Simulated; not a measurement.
# CaMoO₄: crystal structure

Powellite (CaMoO₄) in the tetragonal space group I4₁/a, a = 5.202 Å and c = 11.304 Å. This is the relaxed structure, by r²SCAN with rVV10 dispersion.

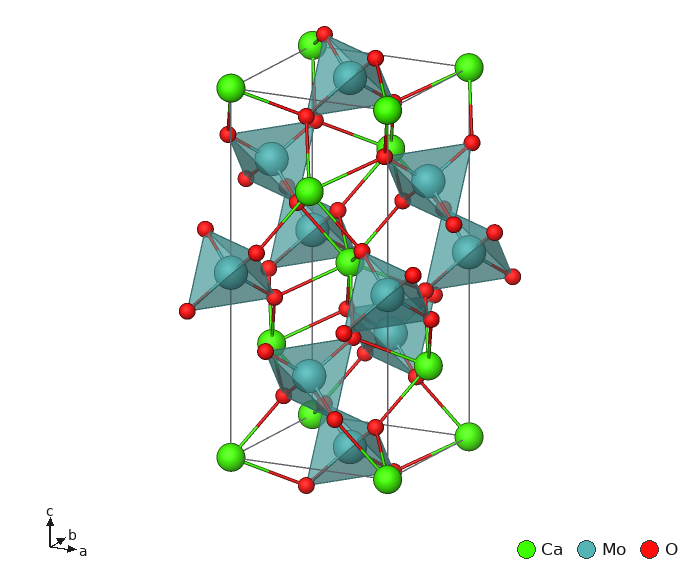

The Mo atoms sit inside the shaded polyhedra. The frame is the conventional cell. Atoms beyond the cell are drawn where they complete the neighbours of those inside.

Around each Ca lie eight O, 2.43–2.45 Å away. Around each Mo lie four O, at the corners of a tetrahedron, 1.78 Å away. No two MoO₄ tetrahedra have an atom in common. Each O is bound to two Ca and one Mo. The bonds link all atoms into one three-dimensional net.

With 4 formula units in a cell of 305.9 Å³ the density is 4.34 g/cm³.

Measured cost: 89 s on 4 threads of Arm Neoverse V1, shared host (cell relaxation, r2SCAN+rVV10, CaMoO4, 12 atoms, k-mesh 6×6×6, cutoff 520 eV).
